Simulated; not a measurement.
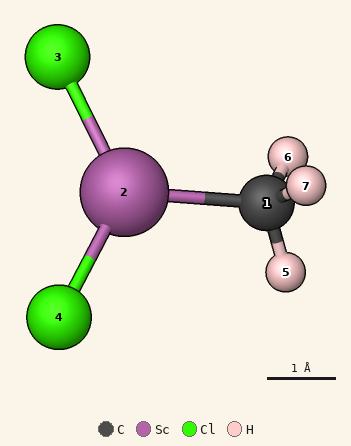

*The structure as given in the input (ball-and-stick view, seen at an oblique angle; atoms are numbered from 1 in the order of the input). Sticks mark near contacts.*

Bond lengths as drawn: Cl–Sc 2.29 Å, C–H 1.10 Å and C–Sc 2.14 Å.

Molecular dynamics of CH3Cl2Sc (part 1 of 2)

CH3Cl2Sc, SMILES [CH3][Sc]([Cl])[Cl], computed with RKS revPBE-d4/6-31G*.

The geometry comes from this level: PBE0-D4/def2-TZVP. Figures and captions count atoms from 1; the log counts them from 0 in places.

### The program's output
```
Functional definition: revPBE
  name "revPBE"
  cite "Zhang & Yang, Phys. Rev. Lett. 80, 890 (1998) doi:10.1103/PhysRevLett.80.890"
  cite "Perdew, Burke & Ernzerhof, Phys. Rev. Lett. 77, 3865 (1996) doi:10.1103/PhysRevLett.77.3865"
  parameter kappa = 1.245
  parameter beta = 0.06672455060314922
  exchange = pbe_x(kappa = kappa, mu = beta*pi^2/3)
  correlation = pbe_c(beta = beta)
1176 factors; their error is unknown
mean field evaluation 1: about -46816.8138 eV, gradient 5.9e1 eV
mean field evaluation 2: about -46646.9015 eV, gradient 2.8e2 eV
mean field evaluation 4: about -46823.8799 eV, gradient 2.5e1 eV
mean field evaluation 8: about -46825.6563 eV, gradient 6.6e-2 eV
mean field evaluation 16: about -46825.6001 eV, gradient 5.2e-5 eV
mean field -46825.60011899 eV, -1720.8090648413 hartree, gradient 5.2e-5 eV, S^2 0.000000; 0 other end points of the search recorded, 0 dependent functions left out
the calculation of the forces begins
reference -46825.60021915 eV, -1720.8090685219 hartree; 32, 32 occupied and 63, 63 virtual orbitals, 1176 factors
md step     0: t =     0.00 fs  T =   700.0 K  F+E_penalty+E_count = -46825.94627307 eV  E_kin = 0.452410 eV  conserved = -46825.49386307 eV  (27 SCF iters)
these checks for a lower state are left out or cut short: starts, cluster_reference, orbital_swaps, neighbouring_geometries, increment
1176 factors; their error is unknown
mean field -46825.58811332 eV, -1720.8086236409 hartree, gradient 1.7e-5 eV, S^2 0.000000; 0 other end points of the search recorded, 0 dependent functions left out
[... from here on the field's lines of each further geometry are left out, up to the last ...]
md step     1: t =     0.50 fs  T =   682.9 K  F+E_penalty+E_count = -46825.93501345 eV  E_kin = 0.441365 eV  conserved = -46825.49364850 eV  (29 SCF iters, 3 dispersion substeps)
md step     2: t =     1.00 fs  T =   661.5 K  F+E_penalty+E_count = -46825.92088844 eV  E_kin = 0.427500 eV  conserved = -46825.49338889 eV  (30 SCF iters, 3 dispersion substeps)
md step     3: t =     1.50 fs  T =   641.7 K  F+E_penalty+E_count = -46825.90793155 eV  E_kin = 0.414754 eV  conserved = -46825.49318009 eV  (30 SCF iters, 3 dispersion substeps)
md step     4: t =     2.00 fs  T =   628.6 K  F+E_penalty+E_count = -46825.89937368 eV  E_kin = 0.406272 eV  conserved = -46825.49310754 eV  (29 SCF iters, 3 dispersion substeps)
md step     5: t =     2.50 fs  T =   623.8 K  F+E_penalty+E_count = -46825.89633934 eV  E_kin = 0.403146 eV  conserved = -46825.49320414 eV  (30 SCF iters, 3 dispersion substeps)
md step     6: t =     3.00 fs  T =   625.0 K  F+E_penalty+E_count = -46825.89735974 eV  E_kin = 0.403950 eV  conserved = -46825.49342804 eV  (30 SCF iters, 3 dispersion substeps)
md step     7: t =     3.50 fs  T =   627.2 K  F+E_penalty+E_count = -46825.89900136 eV  E_kin = 0.405344 eV  conserved = -46825.49368541 eV  (30 SCF iters, 3 dispersion substeps)
md step     8: t =     4.00 fs  T =   624.3 K  F+E_penalty+E_count = -46825.89729018 eV  E_kin = 0.403453 eV  conserved = -46825.49387728 eV  (30 SCF iters, 3 dispersion substeps)
md step     9: t =     4.50 fs  T =   611.7 K  F+E_penalty+E_count = -46825.88922665 eV  E_kin = 0.395338 eV  conserved = -46825.49394276 eV  (30 SCF iters, 3 dispersion substeps)
md step    10: t =     5.00 fs  T =   587.9 K  F+E_penalty+E_count = -46825.87374370 eV  E_kin = 0.379940 eV  conserved = -46825.49387420 eV  (29 SCF iters, 3 dispersion substeps)
md step    11: t =     5.50 fs  T =   554.3 K  F+E_penalty+E_count = -46825.85185771 eV  E_kin = 0.358239 eV  conserved = -46825.49370682 eV  (30 SCF iters, 3 dispersion substeps)
md step    12: t =     6.00 fs  T =   514.9 K  F+E_penalty+E_count = -46825.82615327 eV  E_kin = 0.332767 eV  conserved = -46825.49349499 eV  (30 SCF iters, 3 dispersion substeps)
md step    13: t =     6.50 fs  T =   474.7 K  F+E_penalty+E_count = -46825.79993932 eV  E_kin = 0.306777 eV  conserved = -46825.49329428 eV  (30 SCF iters, 3 dispersion substeps)
md step    14: t =     7.00 fs  T =   438.5 K  F+E_penalty+E_count = -46825.77638141 eV  E_kin = 0.283393 eV  conserved = -46825.49314700 eV  (30 SCF iters, 3 dispersion substeps)
md step    15: t =     7.50 fs  T =   409.9 K  F+E_penalty+E_count = -46825.75781498 eV  E_kin = 0.264923 eV  conserved = -46825.49307951 eV  (30 SCF iters, 3 dispersion substeps)
md step    16: t =     8.00 fs  T =   390.6 K  F+E_penalty+E_count = -46825.74531373 eV  E_kin = 0.252433 eV  conserved = -46825.49310208 eV  (31 SCF iters, 3 dispersion substeps)
md step    17: t =     8.50 fs  T =   380.0 K  F+E_penalty+E_count = -46825.73852430 eV  E_kin = 0.245575 eV  conserved = -46825.49320794 eV  (30 SCF iters, 3 dispersion substeps)
md step    18: t =     9.00 fs  T =   375.5 K  F+E_penalty+E_count = -46825.73576317 eV  E_kin = 0.242687 eV  conserved = -46825.49337677 eV  (31 SCF iters, 3 dispersion substeps)
md step    19: t =     9.50 fs  T =   373.1 K  F+E_penalty+E_count = -46825.73435807 eV  E_kin = 0.241134 eV  conserved = -46825.49357289 eV  (29 SCF iters, 3 dispersion substeps)
the calculation of the forces begins
reference -46825.37325071 eV, -1720.8007275856 hartree; 32, 32 occupied and 63, 63 virtual orbitals, 1176 factors
1176 factors; their error is unknown
mean field evaluation 192: about -46825.3731 eV, gradient 4.7e-2 eV
mean field -46825.37314984 eV, -1720.8007238788 hartree, gradient 2.3e-5 eV, S^2 0.000000; 1 other end points of the search recorded, 0 dependent functions left out
the calculation of the forces begins
reference -46825.37325071 eV, -1720.8007275856 hartree; 32, 32 occupied and 63, 63 virtual orbitals, 1176 factors
md step    20: t =    10.00 fs  T =   368.1 K  F+E_penalty+E_count = -46825.73123169 eV  E_kin = 0.237885 eV  conserved = -46825.49374786 eV  (31 SCF iters, 3 dispersion substeps)
```

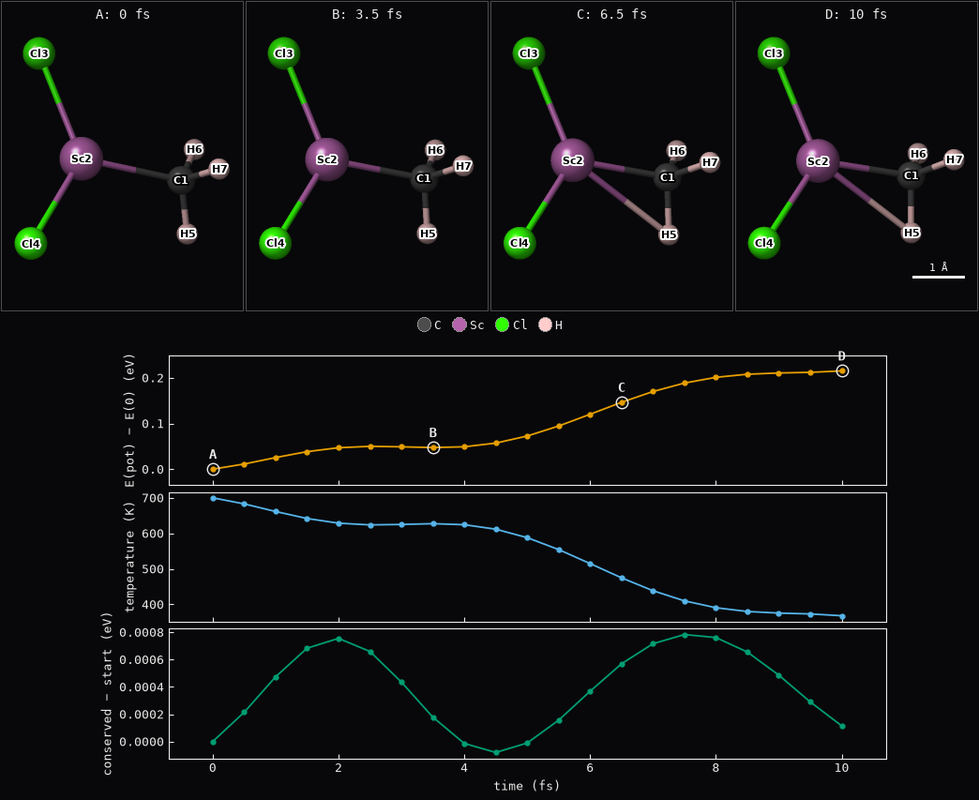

*Frames of the molecular dynamics (ball-and-stick, seen at a tilt) above the curves, on which the letters mark them.*

The trajectory kept here has 21 frames over 10 fs. The temperature starts at 700 K, ranges from 368 to 700 K and averages 442 K over the second half. The potential energy ends 0.215 eV above its first value. The conserved quantity stays within 0.00086 eV. After an unweighted best fit of the last frame on the first, the root-mean-square displacement is 0.15 Å.

```
Total energy: -46825.73133256 eV, -1720.8138868507 hartree
Atom 0 at    -0.124208     0.922093     0.044251 Å, force    -0.473318     1.774707    -0.462211 eV/Å
Atom 1 at     0.180105    -1.051859    -0.013282 Å, force     1.516359    -1.844069     0.771719 eV/Å
Atom 2 at     2.044113    -1.720731     1.266650 Å, force    -0.342740     0.100959    -0.234482 eV/Å
Atom 3 at    -1.210417    -2.415927    -1.172118 Å, force    -0.559367    -0.348773    -0.446805 eV/Å
Atom 4 at    -1.225466     0.950113    -0.173237 Å, force     0.202630     0.358447     0.104624 eV/Å
Atom 5 at     0.085224     1.366251     1.037300 Å, force    -0.078959     0.085484    -0.073429 eV/Å
Atom 6 at     0.403926     1.517593    -0.746754 Å, force    -0.264605    -0.126756     0.340585 eV/Å
Dipole moment:    -0.204727     0.512455    -0.089212 e Å
```

### Trajectory as extended XYZ (Å, eV, eV/Å), 21 frames, from step=0 to step=20
```
7
Properties=species:S:1:pos:R:3:forces:R:3 step=0 time_fs=0.0 energy=-46825.94627 temperature=700.0
C    -0.2048    1.0110   -0.0074    0.0637  -0.3425   0.0147
Sc    0.2111   -1.0875    0.0289   -0.0340   0.1579   0.0031
Cl    2.0390   -1.7283    1.2550    0.2057  -0.0709   0.1367
Cl   -1.2147   -2.4040   -1.1908   -0.1600  -0.1471  -0.1383
H    -1.2819    1.2101   -0.0566   -0.3914   0.0649  -0.0142
H     0.2047    1.5277    0.8681    0.1489   0.1807   0.3213
H     0.2465    1.4710   -0.8973    0.1671   0.1570  -0.3233
7
Properties=species:S:1:pos:R:3:forces:R:3 step=1 time_fs=0.5 energy=-46825.93501 temperature=682.9
C    -0.2006    1.0061   -0.0050    0.0903  -0.4888   0.1882
Sc    0.2093   -1.0854    0.0267    0.0598   0.0606   0.0553
Cl    2.0393   -1.7279    1.2556    0.1709  -0.0591   0.1134
Cl   -1.2143   -2.4044   -1.1897   -0.1835  -0.1579  -0.1568
H    -1.2729    1.1919   -0.0651   -0.6124   0.1216  -0.0003
H     0.2004    1.5174    0.8741    0.1542   0.2212   0.4036
H     0.2499    1.4686   -0.8811    0.3208   0.3025  -0.6033
7
Properties=species:S:1:pos:R:3:forces:R:3 step=2 time_fs=1.0 energy=-46825.92089 temperature=661.5
C    -0.1963    1.0011   -0.0026    0.1005  -0.5876   0.3548
Sc    0.2074   -1.0833    0.0244    0.1535  -0.0387   0.1068
Cl    2.0396   -1.7275    1.2562    0.1365  -0.0476   0.0902
Cl   -1.2139   -2.4049   -1.1886   -0.2070  -0.1689  -0.1754
H    -1.2654    1.1740   -0.0735   -0.7806   0.1670   0.0116
H     0.1965    1.5076    0.8810    0.1425   0.2428   0.4519
H     0.2541    1.4669   -0.8663    0.4546   0.4330  -0.8401
7
Properties=species:S:1:pos:R:3:forces:R:3 step=3 time_fs=1.5 energy=-46825.90793 temperature=641.7
C    -0.1921    0.9959   -0.0001    0.0916  -0.6198   0.4876
Sc    0.2056   -1.0813    0.0221    0.2469  -0.1397   0.1573
Cl    2.0398   -1.7272    1.2568    0.1026  -0.0364   0.0675
Cl   -1.2135   -2.4054   -1.1875   -0.2305  -0.1800  -0.1938
H    -1.2597    1.1565   -0.0819   -0.8759   0.1999   0.0236
H     0.1929    1.4985    0.8890    0.1138   0.2446   0.4617
H     0.2594    1.4663   -0.8535    0.5514   0.5315  -1.0039
7
Properties=species:S:1:pos:R:3:forces:R:3 step=4 time_fs=2.0 energy=-46825.89937 temperature=628.6
C    -0.1878    0.9906    0.0024    0.0645  -0.5719   0.5625
Sc    0.2038   -1.0792    0.0199    0.3395  -0.2425   0.2065
Cl    2.0401   -1.7268    1.2574    0.0693  -0.0256   0.0451
Cl   -1.2131   -2.4059   -1.1864   -0.2538  -0.1914  -0.2122
H    -1.2561    1.1394   -0.0903   -0.8869   0.2211   0.0379
H     0.1896    1.4899    0.8981    0.0703   0.2276   0.4322
H     0.2660    1.4670   -0.8431    0.5971   0.5828  -1.0720
7
Properties=species:S:1:pos:R:3:forces:R:3 step=5 time_fs=2.5 energy=-46825.89634 temperature=623.8
C    -0.1835    0.9852    0.0051    0.0229  -0.4403   0.5649
Sc    0.2020   -1.0772    0.0176    0.4311  -0.3469   0.2540
Cl    2.0404   -1.7264    1.2580    0.0368  -0.0152   0.0232
Cl   -1.2127   -2.4064   -1.1854   -0.2770  -0.2030  -0.2305
H    -1.2547    1.1229   -0.0985   -0.8129   0.2327   0.0564
H     0.1864    1.4818    0.9083    0.0152   0.1947   0.3668
H     0.2741    1.4690   -0.8352    0.5839   0.5781  -1.0348
7
Properties=species:S:1:pos:R:3:forces:R:3 step=6 time_fs=3.0 energy=-46825.89736 temperature=625.0
C    -0.1792    0.9797    0.0079   -0.0285  -0.2319   0.4939
Sc    0.2002   -1.0751    0.0154    0.5213  -0.4530   0.2995
Cl    2.0407   -1.7261    1.2586    0.0050  -0.0052   0.0019
Cl   -1.2124   -2.4069   -1.1843   -0.2999  -0.2148  -0.2485
H    -1.2552    1.1070   -0.1067   -0.6643   0.2379   0.0799
H     0.1833    1.4742    0.9193   -0.0467   0.1502   0.2721
H     0.2835    1.4724   -0.8299    0.5132   0.5169  -0.8988
```

Run time: a run of the calculation behind this (7 atoms in its input) took 24 s of wall time on 4 threads of Arm Neoverse V2. Command: `dft run in.yaml --threads 4 --pin off --events-out ev --progress --plain --max-ram 10444MiB`. The host was shared, so the time is rough. The program was a development build.
